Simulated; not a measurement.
# Travelling and decaying states in HCl

HCl (space group Imm2, No. 44), a = 4.251 Å, b = 5.748 Å and c = 4.344 Å. The states were computed for this cell by PBE. Shown are waves along the normal of the (100) plane, without any component across it: on the right those that travel, on the left how fast the others decay. Energies count from the highest filled level.

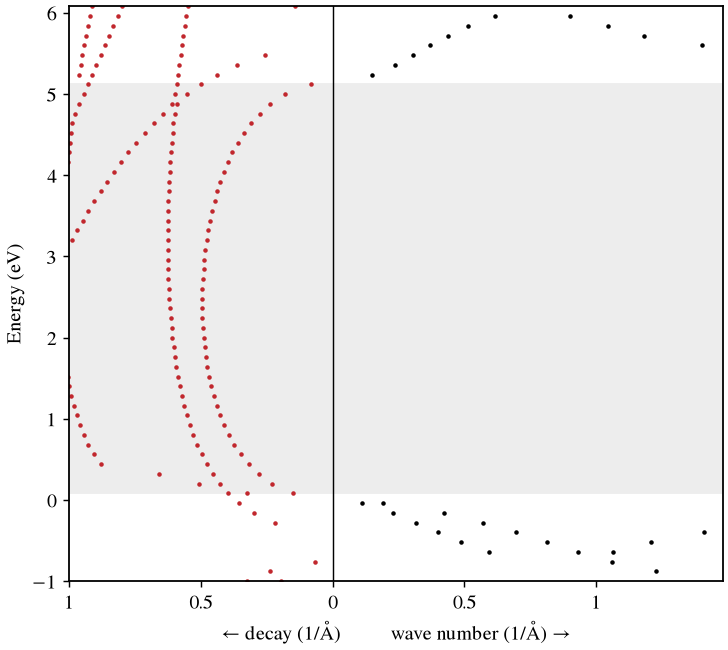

In the shaded range no wave travels along this direction; there every state dies off. The slowest one falls off by a factor e over 2.0 Å where it decays the fastest, 2.4 eV above the lower edge of that range. The chance to tunnel goes with the square of the amplitude: a layer 2.0 nm thick passes of the order of exp(−2 × 0.49 × 20) = 3 × 10⁻⁹ of the waves at that energy. PBE makes the gap too small as a rule, and with it the decay. The structure is taken as given: this run doesn't tell whether it is the form that the compound takes at room conditions.

Measured cost: 28 s on 2 threads of Intel Xeon Platinum 8488C (Sapphire Rapids), shared host (SCF and transmission, PBE, HCl, 2 atoms, k-mesh 10×10×10, cutoff 420 eV).
